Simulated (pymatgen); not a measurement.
# CeMo₂Si₂C: neutron powder diffraction

CeMo₂Si₂C (space group P4/mmm, No. 123), with a = 4.218 Å and c = 5.363 Å (computed by DFT). What is shown is a simulation from the crystal structure: neutrons of 1.622 Å, from 5° to 105°, kinematic theory, B factors of 0.9 to 1.6 Å². Lines under 0.5 % of the strongest are left out.

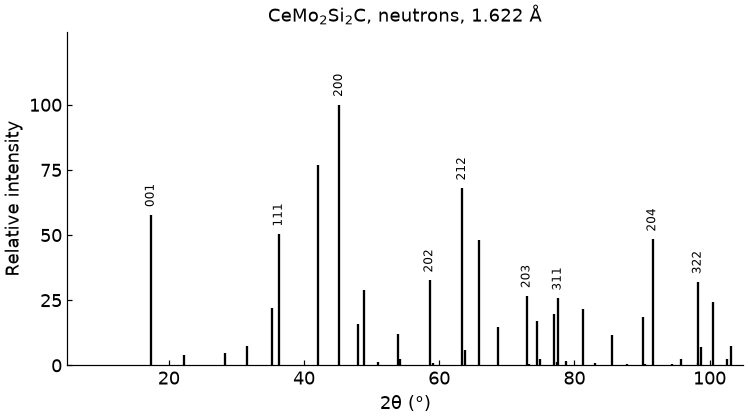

The strongest line is (200) at 2θ = 45.24°, which by Bragg's law belongs to a spacing of 2.109 Å. The next strongest, (102) at 42.00°, reaches 77 % of it. The first line, (001) at 17.39°, comes from the widest-spaced planes that reflect noticeably, 5.363 Å apart.

The nine strongest lines:

| 2θ (°) | d (Å) | hkl | planes | relative intensity |
| --- | --- | --- | --- | --- |
| 17.39 | 5.363 | 001 | 2 | 58 |
| 36.26 | 2.606 | 111 | 8 | 50 |
| 42.00 | 2.263 | 102 | 8 | 77 |
| 45.24 | 2.109 | 200 | 4 | 100 |
| 58.58 | 1.658 | 202 | 8 | 33 |
| 63.43 | 1.543 | 212 | 16 | 68 |
| 65.90 | 1.491 | 220 | 4 | 48 |
| 91.58 | 1.131 | 204 | 8 | 48 |
| 98.30 | 1.072 | 322 | 16 | 32 |

Measured cost: 1.4 s on 1 thread of Arm Neoverse V1, shared host (pymatgen, neutron powder pattern, CeSi2Mo2C).
